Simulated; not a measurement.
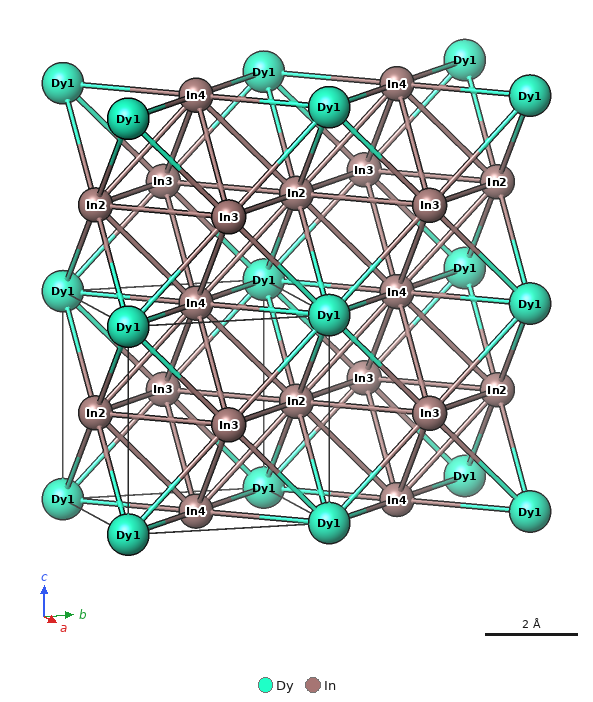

Figure 1. The structure as given in the input (ball-and-stick view of the cell of the calculation, repeated 1 × 2 × 2, seen slightly off an axis; atoms are numbered from 1 in the order of the input). An atom can appear more than once, as a periodic image. Near neighbours in the periodic cell (some may lie outside the picture): Dy has 12 In at 3.26 Å; In has 4 Dy at 3.26 Å and 8 In at 3.26 Å.

Single-point calculation, with input and output: DyIn$_{3}$ (part 1 of 3)

The run: single-point calculation of DyIn$_{3}$ (Pm-3m, 4 atoms in the cell). Method and program: DFT, PBE, PAW with the program's default frozen-core files, fully relativistic files with spin-orbit coupling.

The structure derives from a Materials Project entry. It belongs to a series of runs on one base structure; here: spin-orbit coupling, moments along 111, PAW files. Figures and captions count atoms from 1; the log counts them from 0 in places.

**Input file**
```yaml
crystal:
  lattice:
    - [4.61136772, 0.0, 0.0]
    - [0.0, 4.61136772, 0.0]
    - [0.0, 0.0, 4.61136772]
  atoms:
    - { symbol: Dy, position: [0.0, 0.0, 0.0], spin: 4.6, spin_axis: [0.57735027, 0.57735027, 0.57735027] }
    - { symbol: In, position: [0.5, 0.0, 0.5] }
    - { symbol: In, position: [0.0, 0.5, 0.5] }
    - { symbol: In, position: [0.5, 0.5, 0.0] }
magnetization:
  noncollinear: true
  spin_orbit: true
kpoints:
  mp_grid: { grid: [6, 6, 6] }
scf:
  occupations: { method: fermi_dirac, width: 0.1 }
  convergence: { dr2_threshold: 1.0e-09 }
  max_iter: 120
hamiltonian:
  xc: pbe
  pseudopotentials: { kind: paw_fr }
output:
  eigenvalues: false
  hubbard: { sites: [{ species: Dy, l: f }] }
  write_density: true
  write_potential: true
  elf: true
  volumetric_format: npy
```

Launched with:
```bash
dft run input.yaml --threads 2 --pin off --max-ram 6144MiB --backend cpu --events-out ev --progress --plain --runs-dir out
```

**The program's output**
```
settings of this run that can trade accuracy for cost: output.eigenvalues: false. Do not mix this run's numbers with those of runs without the same settings; the input reference describes each key
Dy: projections on atomic orbitals take those of the free atom [Kr 4d10] 4f10 5s2 5p6 5d0 6s2, of charge +0.00 (hamiltonian.pseudopotentials.projection_atoms); the dataset's partial waves leave at most 3.6e-4 of an orbital's norm unspanned inside its sphere
Engine: dft, x86_64-unknown-linux-gnu
Pseudopotentials: kind: paw_fr
Pseudopotential: Dy, paw_fr, valence charge 20, recommended cutoff 420 eV (normal), Dy.paw#standard-fr
Pseudopotential: In, paw_fr, valence charge 13, recommended cutoff 420 eV (normal), In.paw#standard-fr
Functional definition: PBE
  parameter kappa = 0.804
  parameter beta = 0.06672455060314922
  exchange = pbe_x(kappa = kappa, mu = beta*pi^2/3)
  correlation = pbe_c(beta = beta)
Crystal: 4 atoms, lattice volume = 98.059 Å³
Basis set: ecut = 420 eV, 1935 PW (Γ)
Bands: 72, of which v1, the nominal top of the filled ones, is band 59 counted from 1 (58 counted from 0)
Symmetry: 6 space group operations + 6 with time reversal
Magnetic group: BNS 166.101 (UNI 1331), of the structure as read, at distance tolerance 4.6e-5 Å
k-points: 32 of 216 (time reversal used)
Projection manifold: j_resolved (fully-relativistic pseudo-atomic orbitals)
Non-local potential: Dy, projectors of the file, l = 0: 3, l = 1: 4, l = 2: 4, l = 3: 6
Non-local potential: In, projectors of the file, l = 0: 2, l = 1: 4, l = 2: 4, l = 3: 4
PAW form: soft (Blöchl's): semilocal exchange-correlation on the pseudo side does not see the compensation charge
PAW one-centre angular grid: Dy, 590 points (default); XC on 64 Gauss nodes
PAW one-centre angular grid: In, 590 points (default); XC on 64 Gauss nodes
Initial density: superposition of atomic densities (chi_scale 0.1, normalization cell, long waves kept (reshape's long-wave potential 0.00 eV rms))
Starting moments: Σ|m| = 4.6 μB on 1 of 4 sites
Initial wavefunctions: pseudopotential atomic-orbital guess
Functional: x = pbe(κ = 0.804, μ = 0.2195149727645171), c = pbe(β = 0.06672455060314922)
SCF iter   1: F=—  HF=-27419.338719 eV  |F-HF|=—  |Δ(HF+E_count)|=         —  Δρ=1.02e-1  dr2=3.72e0  dr2_m=7.05e0  ethr=3.10e-3  |M|=4.51e0 ∫|m|=4.67e0 μB  |m|>n=0.0e0 m-floor=0.0e0 τ_xc=1.2e-14 mc-row=0.0e0  β_m=0.30  ⟨swp⟩=6.3  Hψ=10614  notcnv=0  defer=3
Mixer restart at iter 1: flushing history
preconditioner: auto → Kerker (q_TF=auto, 2.507 Å⁻¹)  [metal: Δε(μ)=0.008 eV  Ē_g=11.433 eV  σ=0.100 eV  W_gap=0.02  n_scr=26 (ndim 8)  ℏωp=28.3 eV  f_vac=0.000  D(μ)=10.56/eV (n_scr^D=146)]
spin=Noncollinear: Kerker preconditioning applied to the charge; magnetization (m_x, m_y, m_z) channels mix plain (no charge-response kernel on spin).
SCF iter   2: F=—  HF=-27418.287851 eV  |F-HF|=—  |Δ(HF+E_count)|=    1.05e0  Δρ=7.59e-2  dr2=1.82e0  dr2_m=3.89e0  ethr=3.10e-3  |M|=4.50e0 ∫|m|=4.64e0 μB  |m|>n=0.0e0 m-floor=0.0e0 τ_xc=1.1e-3 mc-row=0.0e0  β_m=0.65  ⟨swp⟩=3.0  Hψ=3301  notcnv=0  defer=31
SCF iter   3: F=—  HF=-27418.537708 eV  |F-HF|=—  |Δ(HF+E_count)|=   2.50e-1  Δρ=1.51e-2  dr2=2.34e-1  dr2_m=3.64e-3  ethr=3.08e-3  |M|=4.42e0 ∫|m|=4.55e0 μB  |m|>n=0.0e0 m-floor=0.0e0 τ_xc=9.2e-4 mc-row=0.0e0  β_m=0.54  ⟨swp⟩=3.3  Hψ=4809  notcnv=0  defer=29
SCF iter   4: F=—  HF=-27418.738778 eV  |F-HF|=—  |Δ(HF+E_count)|=   2.01e-1  Δρ=7.05e-3  dr2=4.78e-2  dr2_m=1.96e-3  ethr=3.97e-4  |M|=4.45e0 ∫|m|=4.59e0 μB  |m|>n=0.0e0 m-floor=0.0e0 τ_xc=8.0e-4 mc-row=0.0e0  β_m=0.65  ⟨swp⟩=4.3  Hψ=5384  notcnv=0  defer=19
SCF iter   5: F=—  HF=-27418.593633 eV  |F-HF|=—  |Δ(HF+E_count)|=   1.45e-1  Δρ=5.44e-3  dr2=3.06e-2  dr2_m=3.22e-3  ethr=8.10e-5  |M|=4.47e0 ∫|m|=4.61e0 μB  |m|>n=0.0e0 m-floor=0.0e0 τ_xc=7.4e-4 mc-row=0.0e0  β_m=0.82  ⟨swp⟩=2.7  Hψ=4897  notcnv=0
SCF iter   6: F=—  HF=-27418.402307 eV  |F-HF|=—  |Δ(HF+E_count)|=   1.91e-1  Δρ=3.97e-3  dr2=1.98e-2  dr2_m=1.04e-3  ethr=5.18e-5  |M|=4.52e0 ∫|m|=4.66e0 μB  |m|>n=0.0e0 m-floor=0.0e0 τ_xc=6.6e-4 mc-row=0.0e0  β_m=0.91  ⟨swp⟩=2.2  Hψ=4614  notcnv=0
SCF iter   7: F=—  HF=-27418.291546 eV  |F-HF|=—  |Δ(HF+E_count)|=   1.11e-1  Δρ=3.80e-4  dr2=2.11e-4  dr2_m=2.27e-5  ethr=3.36e-5  |M|=4.55e0 ∫|m|=4.69e0 μB  |m|>n=0.0e0 m-floor=0.0e0 τ_xc=6.5e-4 mc-row=0.0e0  β_m=0.91  ⟨swp⟩=2.8  Hψ=5026  notcnv=0  defer=6
SCF iter   8: F=—  HF=-27418.292184 eV  |F-HF|=—  |Δ(HF+E_count)|=         —  Δρ=9.22e-3  dr2=1.11e-2  dr2_m=2.16e-2  ethr=3.57e-7  |M|=4.57e0 ∫|m|=4.68e0 μB  |m|>n=0.0e0 m-floor=0.0e0 τ_xc=6.5e-4 mc-row=0.0e0  β_m=0.91  ⟨swp⟩=2.7  Hψ=4575  notcnv=0  defer=6
Mixer restart at iter 8: flushing history
SCF iter   9: F=—  HF=-27418.504255 eV  |F-HF|=—  |Δ(HF+E_count)|=   2.12e-1  Δρ=2.54e-3  dr2=1.41e-3  dr2_m=4.35e-3  ethr=3.57e-7  |M|=4.54e0 ∫|m|=4.64e0 μB  |m|>n=0.0e0 m-floor=0.0e0 τ_xc=3.7e-3 mc-row=0.0e0  β_m=0.96  ⟨swp⟩=4.8  Hψ=7089  notcnv=0  defer=6
SCF iter  10: F=—  HF=-27418.516828 eV  |F-HF|=—  |Δ(HF+E_count)|=   1.26e-2  Δρ=1.44e-3  dr2=4.24e-4  dr2_m=1.40e-3  ethr=3.57e-7  |M|=4.52e0 ∫|m|=4.62e0 μB  |m|>n=0.0e0 m-floor=0.0e0 τ_xc=5.6e-3 mc-row=0.0e0  β_m=0.98  ⟨swp⟩=3.0  Hψ=6432  notcnv=0  defer=7
SCF iter  11: F=—  HF=-27418.516654 eV  |F-HF|=—  |Δ(HF+E_count)|=   1.74e-4  Δρ=6.71e-4  dr2=4.49e-4  dr2_m=1.76e-5  ethr=3.57e-7  |M|=4.50e0 ∫|m|=4.60e0 μB  |m|>n=0.0e0 m-floor=0.0e0 τ_xc=6.9e-3 mc-row=0.0e0  β_m=0.99  ⟨swp⟩=2.8  Hψ=5248  notcnv=0  defer=7
SCF iter  12: F=—  HF=-27418.515350 eV  |F-HF|=—  |Δ(HF+E_count)|=         —  Δρ=2.68e-3  dr2=5.85e-3  dr2_m=1.07e-3  ethr=3.57e-7  |M|=4.52e0 ∫|m|=4.62e0 μB  |m|>n=0.0e0 m-floor=0.0e0 τ_xc=6.8e-3 mc-row=0.0e0  β_m=0.99  ⟨swp⟩=3.0  Hψ=4912  notcnv=0  defer=7
Mixer restart at iter 12: flushing history
SCF iter  13: F=—  HF=-27418.567669 eV  |F-HF|=—  |Δ(HF+E_count)|=   5.23e-2  Δρ=3.35e-2  dr2=9.67e-1  dr2_m=2.00e-1  ethr=3.57e-7  |M|=4.20e0 ∫|m|=4.33e0 μB  |m|>n=0.0e0 m-floor=0.0e0 τ_xc=6.8e-3 mc-row=0.0e0  β_m=0.39  ⟨swp⟩=5.0  Hψ=7163  notcnv=0  defer=8  recentre
SCF iter  14: F=—  HF=-27418.514970 eV  |F-HF|=—  |Δ(HF+E_count)|=   5.27e-2  Δρ=4.87e-4  dr2=2.48e-4  dr2_m=6.19e-5  ethr=3.57e-7  |M|=4.49e0 ∫|m|=4.60e0 μB  |m|>n=0.0e0 m-floor=0.0e0 τ_xc=6.8e-3 mc-row=0.0e0  β_m=0.77  ⟨swp⟩=5.0  Hψ=7467  notcnv=0  defer=7
SCF iter  15: F=—  HF=-27418.514959 eV  |F-HF|=—  |Δ(HF+E_count)|=   1.09e-5  Δρ=4.62e-4  dr2=1.61e-4  dr2_m=4.49e-5  ethr=3.57e-7  |M|=4.50e0 ∫|m|=4.60e0 μB  |m|>n=0.0e0 m-floor=0.0e0 τ_xc=6.8e-3 mc-row=0.0e0  β_m=0.88  ⟨swp⟩=1.6  Hψ=2347  notcnv=0  defer=7
SCF iter  16: F=—  HF=-27418.514965 eV  |F-HF|=—  |Δ(HF+E_count)|=   6.89e-6  Δρ=5.39e-4  dr2=2.45e-4  dr2_m=6.13e-5  ethr=2.72e-7  |M|=4.50e0 ∫|m|=4.60e0 μB  |m|>n=0.0e0 m-floor=0.0e0 τ_xc=6.8e-3 mc-row=0.0e0  β_m=0.94  ⟨swp⟩=1.0  Hψ=2289  notcnv=0  defer=7
SCF iter  17: F=—  HF=-27418.514957 eV  |F-HF|=—  |Δ(HF+E_count)|=   8.77e-6  Δρ=1.79e-4  dr2=2.62e-5  dr2_m=7.15e-6  ethr=2.72e-7  |M|=4.50e0 ∫|m|=4.60e0 μB  |m|>n=0.0e0 m-floor=0.0e0 τ_xc=6.8e-3 mc-row=0.0e0  β_m=0.85  ⟨swp⟩=1.0  Hψ=2289  notcnv=0  defer=7
SCF iter  18: F=—  HF=-27418.514955 eV  |F-HF|=—  |Δ(HF+E_count)|=   1.33e-6  Δρ=1.16e-5  dr2=9.64e-8  dr2_m=1.13e-8  ethr=4.44e-8  |M|=4.49e0 ∫|m|=4.60e0 μB  |m|>n=0.0e0 m-floor=0.0e0 τ_xc=6.8e-3 mc-row=0.0e0  β_m=0.92  ⟨swp⟩=1.0  Hψ=2289  notcnv=0  defer=7
SCF iter  19: F=—  HF=-27418.514955 eV  |F-HF|=—  |Δ(HF+E_count)|=   3.45e-8  Δρ=3.12e-6  dr2=6.47e-9  dr2_m=1.64e-9  ethr=1.63e-10  |M|=4.49e0 ∫|m|=4.60e0 μB  |m|>n=0.0e0 m-floor=0.0e0 τ_xc=6.8e-3 mc-row=0.0e0  β_m=0.96  ⟨swp⟩=2.0  Hψ=4144  notcnv=0  defer=7
SCF iter  20: F=—  HF=-27418.514955 eV  |F-HF|=—  |Δ(HF+E_count)|=   2.06e-8  Δρ=3.05e-6  dr2=5.30e-9  dr2_m=8.39e-10  ethr=1.10e-11  |M|=4.49e0 ∫|m|=4.60e0 μB  |m|>n=0.0e0 m-floor=0.0e0 τ_xc=6.8e-3 mc-row=0.0e0  β_m=0.98  ⟨swp⟩=2.0  Hψ=4319  notcnv=0  defer=7
SCF iter  21: F=—  HF=-27418.514955 eV  |F-HF|=—  |Δ(HF+E_count)|=   1.23e-8  Δρ=4.06e-6  dr2=1.05e-8  dr2_m=3.56e-9  ethr=8.98e-12  |M|=4.49e0 ∫|m|=4.60e0 μB  |m|>n=0.0e0 m-floor=0.0e0 τ_xc=6.8e-3 mc-row=0.0e0  β_m=0.99  ⟨swp⟩=2.0  Hψ=4205  notcnv=0  defer=7
SCF iter  22: F=—  HF=-27418.514955 eV  |F-HF|=—  |Δ(HF+E_count)|=   3.38e-9  Δρ=2.10e-6  dr2=3.38e-9  dr2_m=6.87e-10  ethr=8.98e-12  |M|=4.49e0 ∫|m|=4.60e0 μB  |m|>n=0.0e0 m-floor=0.0e0 τ_xc=6.8e-3 mc-row=0.0e0  β_m=0.86  ⟨swp⟩=2.0  Hψ=4281  notcnv=0  defer=7
SCF iter  23: F=—  HF=-27418.514955 eV  |F-HF|=—  |Δ(HF+E_count)|=  4.07e-10  Δρ=1.90e-6  dr2=3.35e-9  dr2_m=6.86e-10  ethr=5.73e-12  |M|=4.49e0 ∫|m|=4.60e0 μB  |m|>n=0.0e0 m-floor=0.0e0 τ_xc=6.8e-3 mc-row=0.0e0  β_m=0.78  ⟨swp⟩=2.0  Hψ=2788  notcnv=0  defer=7
SCF iter  24: F=-27418.514955 eV  HF=-27418.514955 eV  |F-HF|=4.58e-10  |Δ(HF+E_count)|=  1.09e-11  Δρ=7.66e-7  dr2=4.85e-10  dr2_m=1.21e-10  ethr=1.69e-12  |M|=4.49e0 ∫|m|=4.60e0 μB  |m|>n=0.0e0 m-floor=0.0e0 τ_xc=6.8e-3 mc-row=0.0e0  ⟨swp⟩=1.2  Hψ=4728  notcnv=0
SCF 1 converged in 24 iterations: F = -27418.514955 eV  dr2 = 4.85e-10
  greatest PAW one-centre occupation: 0.994 electrons in one spin orbital (limit 2), on the Dy atom at site 0 (counted from 0), in its partial waves of l = 0
Symmetry: 6 space group operations
k-points: 40 of 216
Projection manifold: j_resolved (fully-relativistic pseudo-atomic orbitals)
```

Run time: the run behind this (4 atoms in its input) took 5.4 min of wall time on 2 threads of Intel Xeon Platinum 8259CL (Skylake/Cascade Lake), with a peak memory of 0.98 GiB. The host was shared with other jobs. The program was a development build.
